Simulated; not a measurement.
## Squeezing and shearing I-4 (COD entry) Al2CdS4, size series (112 atoms)

Aim: relax I-4 (COD entry) Al2CdS4, size series (112 atoms), then change its volume and shape to read moduli from the stress.

Calculated with an electronic-structure code; Kohn-Sham DFT, PBE, PAW (set soft_1), plane waves.

### 1. The structure

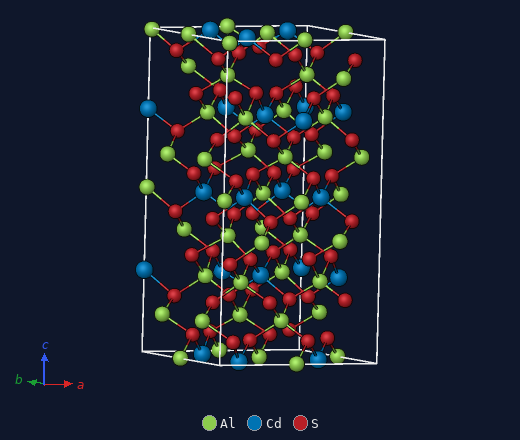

The starting structure, seen slightly off an axis (aluminium green, cadmium blue, sulfur red). Bonds to atoms that aren't drawn are left out. Some periodic images of atoms are drawn too.

The cell holds 112 atoms: 32 Al, 16 Cd and 64 S. Cell: a = 11.128 Å, b = 11.128 Å, c = 20.640 Å, α = 90.0°, β = 90.0°, γ = 90.0°. It derives from Al2CdS4 (I-4, COD entry), repeated 2×2×2. I-4 (COD entry) Al2CdS4 (cell 5.564, 5.564, 10.32, 90, 90, 90), 2 x 2 x 2 conventional cells; every coordinate displaced by a Gaussian of 0.08 Å.

Limits known from the start: Sampling is at Γ alone.

### 2. Single point at the start

A single point comes first, to see the forces before anything moves.

input.yaml

```yaml
crystal:
  lattice:
    - [11.128, 0.0, 0.0]
    - [0.0, 11.128, 0.0]
    - [0.0, 0.0, 20.64]
  atoms:
    - { symbol: Al, position: [0.00761, 0.25193, 0.1261] }
    - { symbol: Al, position: [0.24717, 0.99757, 0.37622] }
    - { symbol: Al, position: [0.01222, 0.00187, 0.99458] }
    - { symbol: Al, position: [0.24541, 0.24954, 0.24399] }
    - { symbol: Cd, position: [0.2492, 0.25611, 0.99879] }
    - { symbol: Cd, position: [0.99832, 0.99383, 0.25264] }
    - { symbol: S, position: [0.13999, 0.11753, 0.06518] }
    - { symbol: S, position: [0.38062, 0.38684, 0.05924] }
    - { symbol: S, position: [0.12336, 0.387, 0.43542] }
    - { symbol: S, position: [0.36543, 0.12688, 0.43403] }
    - { symbol: S, position: [0.36116, 0.36889, 0.3091] }
    - { symbol: S, position: [0.11665, 0.13245, 0.30517] }
    - { symbol: S, position: [0.37323, 0.1298, 0.18515] }
    - { symbol: S, position: [0.1304, 0.37355, 0.17767] }
    - { symbol: Al, position: [0.99817, 0.25574, 0.62531] }
    - { symbol: Al, position: [0.24261, 0.98746, 0.88007] }
    - { symbol: Al, position: [0.00519, 0.00063, 0.50764] }
    - { symbol: Al, position: [0.25757, 0.266, 0.75008] }
    - { symbol: Cd, position: [0.25418, 0.24919, 0.50582] }
    - { symbol: Cd, position: [0.99843, 0.99635, 0.74982] }
    - { symbol: S, position: [0.13143, 0.11549, 0.56248] }
    - { symbol: S, position: [0.36916, 0.37919, 0.5713] }
    - { symbol: S, position: [0.12607, 0.37157, 0.92929] }
    - { symbol: S, position: [0.37072, 0.12484, 0.93512] }
    - { symbol: S, position: [0.37637, 0.3793, 0.82221] }
    - { symbol: S, position: [0.11905, 0.12501, 0.81966] }
    - { symbol: S, position: [0.36959, 0.12584, 0.68518] }
    - { symbol: S, position: [0.1311, 0.37021, 0.67993] }
    - { symbol: Al, position: [0.99777, 0.74839, 0.12629] }
    - { symbol: Al, position: [0.27072, 0.48138, 0.37829] }
    - { symbol: Al, position: [0.00048, 0.50661, 0.00065] }
    - { symbol: Al, position: [0.26489, 0.74612, 0.24304] }
    - { symbol: Cd, position: [0.25763, 0.7473, 0.00141] }
    - { symbol: Cd, position: [0.99152, 0.50068, 0.24341] }
    - { symbol: S, position: [0.1337, 0.6271, 0.06759] }
    - { symbol: S, position: [0.37313, 0.88354, 0.06556] }
    - { symbol: S, position: [0.12212, 0.86333, 0.43775] }
    - { symbol: S, position: [0.37711, 0.6225, 0.43739] }
    - { symbol: S, position: [0.37033, 0.87165, 0.3141] }
    - { symbol: S, position: [0.12081, 0.63686, 0.31306] }
    - { symbol: S, position: [0.35913, 0.62447, 0.18928] }
    - { symbol: S, position: [0.1357, 0.87819, 0.17712] }
    - { symbol: Al, position: [0.0032, 0.74252, 0.62099] }
    - { symbol: Al, position: [0.25219, 0.49984, 0.87248] }
    - { symbol: Al, position: [0.99494, 0.50373, 0.50055] }
    - { symbol: Al, position: [0.25601, 0.75406, 0.74746] }
    - { symbol: Cd, position: [0.24591, 0.75671, 0.50138] }
    - { symbol: Cd, position: [0.99359, 0.49901, 0.75442] }
    - { symbol: S, position: [0.11097, 0.6163, 0.56557] }
    - { symbol: S, position: [0.3746, 0.8815, 0.56889] }
    - { symbol: S, position: [0.11098, 0.88011, 0.93394] }
    - { symbol: S, position: [0.38121, 0.62352, 0.93552] }
    - { symbol: S, position: [0.38235, 0.85505, 0.81063] }
    - { symbol: S, position: [0.12338, 0.63919, 0.81075] }
    - { symbol: S, position: [0.36624, 0.62215, 0.67874] }
    - { symbol: S, position: [0.12715, 0.87359, 0.6856] }
    - { symbol: Al, position: [0.50902, 0.24944, 0.12432] }
    - { symbol: Al, position: [0.74479, 0.99788, 0.37835] }
    - { symbol: Al, position: [0.49112, 0.00195, 0.00159] }
    - { symbol: Al, position: [0.75381, 0.2591, 0.24358] }
    - { symbol: Cd, position: [0.75161, 0.25241, 0.00218] }
    - { symbol: Cd, position: [0.49425, 0.99039, 0.24556] }
    - { symbol: S, position: [0.61764, 0.11992, 0.06652] }
    - { symbol: S, position: [0.87282, 0.38528, 0.06277] }
    - { symbol: S, position: [0.6038, 0.36183, 0.43487] }
    - { symbol: S, position: [0.87939, 0.12243, 0.43418] }
    - { symbol: S, position: [0.87438, 0.36981, 0.31568] }
    - { symbol: S, position: [0.61831, 0.12925, 0.31954] }
    - { symbol: S, position: [0.85242, 0.13026, 0.19035] }
    - { symbol: S, position: [0.62087, 0.37646, 0.18438] }
    - { symbol: Al, position: [0.50177, 0.23762, 0.63031] }
    - { symbol: Al, position: [0.74703, 0.00762, 0.88055] }
    - { symbol: Al, position: [0.49866, 0.00759, 0.50026] }
    - { symbol: Al, position: [0.75018, 0.23811, 0.75191] }
    - { symbol: Cd, position: [0.74641, 0.2582, 0.50308] }
    - { symbol: Cd, position: [0.49387, 0.997, 0.75118] }
    - { symbol: S, position: [0.62818, 0.12366, 0.56806] }
    - { symbol: S, position: [0.87444, 0.38419, 0.56339] }
    [... 28 atom lines left out ...]
    - { symbol: S, position: [0.63486, 0.87655, 0.94197] }
    - { symbol: S, position: [0.87646, 0.61635, 0.93347] }
    - { symbol: S, position: [0.87108, 0.87113, 0.81869] }
    - { symbol: S, position: [0.63156, 0.63244, 0.80873] }
    - { symbol: S, position: [0.86355, 0.63557, 0.68095] }
    - { symbol: S, position: [0.62703, 0.8746, 0.6856] }
kpoints:
  mp_grid: { grid: [1, 1, 1] }
hamiltonian:
  xc: pbe
  pseudopotentials: { kind: paw, paw: { folder: soft_1 } }
scf:
  occupations: { method: gaussian, width: 0.05 }
output:
  forces: true
```

Launch:

```bash
$ dft run input.yaml --threads 4 --pin off --max-ram 15872MiB --backend cpu --events-out ev --progress --plain --runs-dir out
```

Numbers of over 12 decimals in the logs are rounded to 6 here.

The log of the run:

```text
Engine: dft, aarch64-unknown-linux-gnu
Pseudopotentials: kind: paw
Pseudopotential: Al, paw, valence charge 3, recommended cutoff 420 eV (normal), soft_1/Al.paw
Pseudopotential: Cd, paw, valence charge 20, recommended cutoff 420 eV (normal), soft_1/Cd.paw
Pseudopotential: S, paw, valence charge 6, recommended cutoff 420 eV (normal), soft_1/S.paw
[... 5 lines on functional and potentials left out ...]
Crystal: 112 atoms, lattice volume = 2555.900 Å³
Basis set: ecut = 420 eV, 49985 PW (Γ), exchange–correlation on 150×150×288 points (8 copies of the dense FFT grid, shifted against one another)
Bands: 512, of which v1, the nominal top of the filled ones, is band 400 counted from 1 (399 counted from 0)
Symmetry: 1 space group operations
Space group: P1 (ITA 1), of the structure as read, at distance tolerance 1.4e-4 Å
k-points: 1
[... 7 lines on functional and potentials left out ...]
Initial density: superposition of atomic densities (chi_scale 0.1, normalization cell, long waves kept (reshape's long-wave potential 0.09 eV rms))
Initial wavefunctions: pseudopotential atomic-orbital guess
Functional: x = pbe(κ = 0.804, μ = 0.219515), c = pbe(β = 0.066725)
SCF iter   1: F=—  HF=-207113.974278 eV  |F-HF|=—  |Δ(HF+E_count)|=         —  Δρ=4.36e-2  dr2=5.93e1  ethr=3.10e-3  ⟨swp⟩=7.0  Hψ=2391  notcnv=0  defer=69
preconditioner: auto → Resta (q_TF=auto, 2.248 Å⁻¹)  ε∞=4.1  [insulator: Δε(μ)=2.445 eV  Ē_g=10.886 eV  σ=0.050 eV  W_gap=1.00  n_scr=490 (ndim 8)  ℏωp=19.0 eV  f_vac=0.000  D(μ)=0.00/eV (n_scr^D=0)  ε∞_Penn≈4.1]
SCF iter   2: F=—  HF=-207098.546885 eV  |F-HF|=—  |Δ(HF+E_count)|=    1.54e1  Δρ=1.86e-2  dr2=9.79e0  ethr=3.10e-3  ⟨swp⟩=3.0  Hψ=989  notcnv=0  defer=104
SCF iter   3: F=—  HF=-207096.978984 eV  |F-HF|=—  |Δ(HF+E_count)|=    1.57e0  Δρ=6.89e-3  dr2=1.16e0  ethr=1.22e-3  ⟨swp⟩=2.0  Hψ=608  notcnv=0  defer=104
SCF iter   4: F=—  HF=-207097.061958 eV  |F-HF|=—  |Δ(HF+E_count)|=   8.30e-2  Δρ=1.64e-3  dr2=7.13e-2  ethr=1.45e-4  ⟨swp⟩=4.0  Hψ=872  notcnv=0  defer=103
SCF iter   5: F=—  HF=-207097.103441 eV  |F-HF|=—  |Δ(HF+E_count)|=   4.15e-2  Δρ=4.67e-4  dr2=6.19e-3  ethr=8.91e-6  ⟨swp⟩=2.0  Hψ=772  notcnv=0  defer=55
automatic band count: iteration 5 solves 464 bands in place of 512: the levels show a gap, and the empty bands left out lie too high to hold charge; the band table lists the bands solved (type scf.n_extra_bands for more)
SCF iter   6: F=—  HF=-207097.113682 eV  |F-HF|=—  |Δ(HF+E_count)|=   1.02e-2  Δρ=1.16e-4  dr2=4.58e-4  ethr=7.73e-7  ⟨swp⟩=2.0  Hψ=771  notcnv=0  defer=55
SCF iter   7: F=—  HF=-207097.114462 eV  |F-HF|=—  |Δ(HF+E_count)|=   7.81e-4  Δρ=5.07e-5  dr2=5.16e-5  ethr=5.72e-8  ⟨swp⟩=2.0  Hψ=801  notcnv=0  defer=55
SCF iter   8: F=—  HF=-207097.113381 eV  |F-HF|=—  |Δ(HF+E_count)|=   1.08e-3  Δρ=1.79e-5  dr2=6.52e-6  ethr=6.45e-9  ⟨swp⟩=2.0  Hψ=861  notcnv=0  defer=55
SCF iter   9: F=—  HF=-207097.113383 eV  |F-HF|=—  |Δ(HF+E_count)|=   2.46e-6  Δρ=3.61e-6  dr2=3.78e-7  ethr=8.15e-10  ⟨swp⟩=2.0  Hψ=806  notcnv=0  defer=55
SCF iter  10: F=-207097.113384 eV  HF=-207097.113384 eV  |F-HF|=4.09e-8  |Δ(HF+E_count)|=   6.73e-7  Δρ=9.38e-7  dr2=3.16e-8  ethr=1.25e-11  ⟨swp⟩=4.0  Hψ=1537  notcnv=0
SCF 1 converged in 10 iterations: F = -207097.113384 eV  dr2 = 3.16e-8
  greatest PAW one-centre occupation: 1.000 electrons in one spin orbital (limit 2), on the Cd atom at site 61 (counted from 0), in its partial waves of l = 0
SCF converged after 10 iterations
Free energy (F): -207097.113384 eV
Harris-Foulkes:  -207097.113384 eV  (|F-HF|=4.09e-8)
Internal energy: -207097.113384 eV  (E = F + TS)
E sigma→0 (E₀):  -207097.113384 eV
Fermi energy:    6.002287 eV
--- Per-component energies (eV) ---
  E_band       = -9102.830719
  E_kinetic    = 14543.505418
  E_local      = -87470.097189  (includes V_loc(G=0)·N_el)
  E_nonlocal   = 4418.384091
  E_hartree    = 39190.704234
  E_xc         = -9409.354584
  E_vxc        = -9373.053611  (∫ρ·V_xc dr)
  E_paw        = -119529.853808  (= ΣΔE_a)
  E_vpaw       = -9602.990316  (= ΣTr[D̂ρ^β])
  E_aug_tail   = 0.005410  (compensation charges beyond the density's cutoff)
  E_ewald      = -48840.406956
  E_smearing   = -0.000000  (= −TS)
  E_closure    = -0.000000  (closes the sum)
  Σ components = -207097.113384   (vs F -207097.113384, Δ=0.00e0)
--- Forces (eV/Å), atoms counted from 1 ---
  atom   1  Al    -1.15743851    -0.87365142    -0.60030317
  atom   2  Al    -0.66802717    -0.22075661    -0.44289886
  atom   3  Al    -1.44428875     0.81747195     1.77804809
  atom   4  Al    -0.28805695    -0.40364909     0.01750295
  atom   5  Cd     0.07935794     0.31527076     0.39589807
  atom   6  Cd    -0.07327643    -0.55271530    -1.44910572
  atom   7  S     -2.40034939    -0.51856460     0.62628004
  atom   8  S      1.40530974    -0.03184021     1.43536679
  atom   9  S     -0.30173393     0.28307196     0.04048333
  atom  10  S      1.46284317    -1.67457475    -0.75011641
  atom  11  S      0.31388068    -0.93165356    -0.05520088
  atom  12  S      2.45246696     1.01897669     1.83568788
  atom  13  S     -0.46700512     1.59154748    -1.09093709
  atom  14  S      0.69048596    -0.49574199     0.01234814
[...]
atom 111  S      0.04791681     0.57872835     0.12629187
  atom 112  S      0.56240806    -1.19299833    -0.75709229
  max |Σ_I F_I| component: 2.96e-5 eV/Å
```

Run time: 39 s. Hardware: 4 threads of Arm Neoverse V1, shared host; peak memory 3.4 GiB.

The r.m.s. force at the start is 1.2 eV/Å.

### 3. Cell and atoms relaxed

Cell and atoms are freed together, to release stress as well as forces.

input.yaml

```yaml
crystal:
  lattice:
    - [11.128, 0.0, 0.0]
    - [0.0, 11.128, 0.0]
    - [0.0, 0.0, 20.64]
  atoms:
    [... the 112 atom lines of step 2 ...]
kpoints:
  mp_grid: { grid: [1, 1, 1] }
hamiltonian:
  xc: pbe
  pseudopotentials: { kind: paw, paw: { folder: soft_1 } }
scf:
  occupations: { method: gaussian, width: 0.05 }
output:
  forces: true
relax:
  f_tol: 0.05
  max_steps: 150
  cell: {}
```

The log of the run:

```text
[...]
Crystal: 112 atoms, lattice volume = 2555.900 Å³
Basis set: ecut = 420 eV, 49985 PW (Γ), exchange–correlation on 150×150×288 points (8 copies of the dense FFT grid, shifted against one another)
Bands: 512, of which v1, the nominal top of the filled ones, is band 400 counted from 1 (399 counted from 0)
Symmetry: 1 space group operations
[...]
k-points: 1
[...]
SCF iter   1: F=—  HF=-207113.974278 eV  |F-HF|=—  |Δ(HF+E_count)|=         —  Δρ=4.36e-2  dr2=5.93e1  ethr=3.10e-3  ⟨swp⟩=7.0  Hψ=2391  notcnv=0  defer=69
[...]
SCF iter  10: F=-207097.113384 eV  HF=-207097.113384 eV  |F-HF|=4.26e-8  |Δ(HF+E_count)|=   6.94e-7  Δρ=9.63e-7  dr2=3.34e-8  ethr=1.25e-11  ⟨swp⟩=4.0  Hψ=1585  notcnv=0
SCF 1 converged in 10 iterations: F = -207097.113384 eV  dr2 = 3.34e-8
[...]
relax step   1: F+E_penalty+E_count = -207097.11338421 eV  Δ(F+E_penalty+E_count) = +0.000e0 eV  max|allowed force component| = 3.516e0 eV/Å  Δτ_max = 0.0000 Å  P = +1.008 GPa  Ω = 2555.900 Å³  (10 SCF iters, dr2 threshold 1.00e-7 eV, accepted)
[...]
relax step   2: F+E_penalty+E_count = -207110.51685851 eV  Δ(F+E_penalty+E_count) = -1.340e1 eV  max|allowed force component| = 1.334e0 eV/Å  Δτ_max = 0.1948 Å  P = -0.223 GPa  Ω = 2575.773 Å³  energy of the carried Pulay correction = -2.351e-3 eV  (7 SCF iters, dr2 threshold 1.12e-5 eV, accepted)
[...]
relax step   3: F+E_penalty+E_count = -207113.84339467 eV  Δ(F+E_penalty+E_count) = -3.327e0 eV  max|allowed force component| = 1.193e-1 eV/Å  Δτ_max = 0.2000 Å  P = -0.109 GPa  Ω = 2610.388 Å³  energy of the carried Pulay correction = -6.403e-3 eV  (7 SCF iters, dr2 threshold 1.12e-5 eV, accepted)
[...]
relax step   4: F+E_penalty+E_count = -207113.90826201 eV  Δ(F+E_penalty+E_count) = -6.487e-2 eV  max|allowed force component| = 2.706e-2 eV/Å  Δτ_max = 0.0418 Å  P = +0.024 GPa  Ω = 2614.687 Å³  energy of the carried Pulay correction = -6.903e-3 eV  (7 SCF iters, dr2 threshold 8.90e-7 eV, accepted)
[...]
relax step   5: F+E_penalty+E_count = -207113.91188412 eV  Δ(F+E_penalty+E_count) = -3.622e-3 eV  max|allowed force component| = 5.261e-3 eV/Å  Δτ_max = 0.0076 Å  P = +0.002 GPa  Ω = 2614.180 Å³  energy of the carried Pulay correction = -6.844e-3 eV  (7 SCF iters, dr2 threshold 1.31e-8 eV, accepted)
[...]
relax step   6: F+E_penalty+E_count = -207113.91913934 eV  Δ(F+E_penalty+E_count) = -7.255e-3 eV  max|allowed force component| = 5.261e-3 eV/Å  Δτ_max = 0.0000 Å  P = +0.004 GPa  Ω = 2614.180 Å³  stress off target by 1.07e-2 GPa  SCF on the basis re-selected at this cell (its energy is not comparable with the rows above)  (5 SCF iters)
basis re-selected at this cell: Δ(F+E_penalty+E_count) = -7.255e-3 eV, ΔP = +0.002 GPa vs the last step (what re-selecting the basis moved, of the pressure what is left beyond the Pulay correction that the steps carried, after the strain that the cell walked since its last selection, [...]
SCF converged after 5 iterations
Free energy (F): -207113.919139 eV
[...]
Internal energy: -207113.919139 eV  (E = F + TS)
E sigma→0 (E₀):  -207113.919139 eV
Fermi energy:    5.372106 eV
[...]
--- Forces (eV/Å), atoms counted from 1 ---
  atom   1  Al    -0.00038294    -0.00196382    -0.00351922
  atom   2  Al     0.00029516     0.00102671    -0.00075841
  atom   3  Al    -0.00118352     0.00027849    -0.00121590
  atom   4  Al     0.00163132     0.00067612    -0.00161899
  atom   5  Cd     0.00118996    -0.00035627    -0.00193189
  atom   6  Cd    -0.00071132     0.00139879    -0.00277620
  atom   7  S      0.00109966    -0.00042138     0.00439520
  atom   8  S      0.00029220    -0.00158310     0.00435290
  atom   9  S      0.00152551    -0.00280909    -0.00188216
  atom  10  S      0.00079317     0.00061770    -0.00252733
  atom  11  S      0.00223045     0.00118789     0.00154584
  atom  12  S     -0.00110896    -0.00292621     0.00463357
  atom  13  S     -0.00022233    -0.00152528    -0.00036041
  atom  14  S     -0.00175074     0.00468022    -0.00145194
[...]
atom 111  S     -0.00073180    -0.00053660    -0.00362626
  atom 112  S     -0.00123518     0.00200717    -0.00375059
  max |Σ_I F_I| component: 3.66e-6 eV/Å
--- Stress (GPa, compression-positive) ---
        0.005674       0.001034      -0.001000
        0.001033       0.010477       0.000855
       -0.001000       0.000855      -0.004532
  P = ⅓ Tr σ = 0.0039 GPa (0.039 kbar)
--- Relaxed structure (5 steps of the walk, 5 accepted, 1 SCFs on fresh bases) ---
  F+E_penalty+E_count = -207113.91913934 eV   max|allowed force component| = 5.261e-3 eV/Å   (the final SCF, on the basis selected at the relaxed cell)
  cell:  # Å, volume = 2614.1796 Å³
    - [11.289770, 9.616939520581715e-5, 8.253838479266542e-5]
    - [9.616939520581715e-5, 11.287494, -1.765823862745136e-5]
    - [0.000153091, -3.275216078995291e-5, 20.514115]
  atoms:
    - { symbol: Al, position: [-0.00112656, 0.250348, 0.125010] }
    - { symbol: Al, position: [0.248828, 1.000297, 0.375007] }
    - { symbol: Al, position: [-0.00111838, 0.000343779, 0.999956] }
    - { symbol: Al, position: [0.248878, 0.250300, 0.250017] }
[...]
- { symbol: S, position: [0.630407, 0.860059, 0.683243] }
```

Wall time 3.5 min (4 threads); peak memory 3.5 GiB; 14 min of CPU time.

The relaxation converged after 5 steps, with a largest force component of 0.0053 eV/Å.

(Continued in part 2 of 3.)

[Logs are printed without paths, hosts, clocks, repeated set-up lines and the standing remarks that a program may print on its own settings, such as how far it seeks lower states.]

[Hosts, paths, dates, database ids (printed as entryN), source tags and the programs' standing remarks are cut or masked in the printed files.]
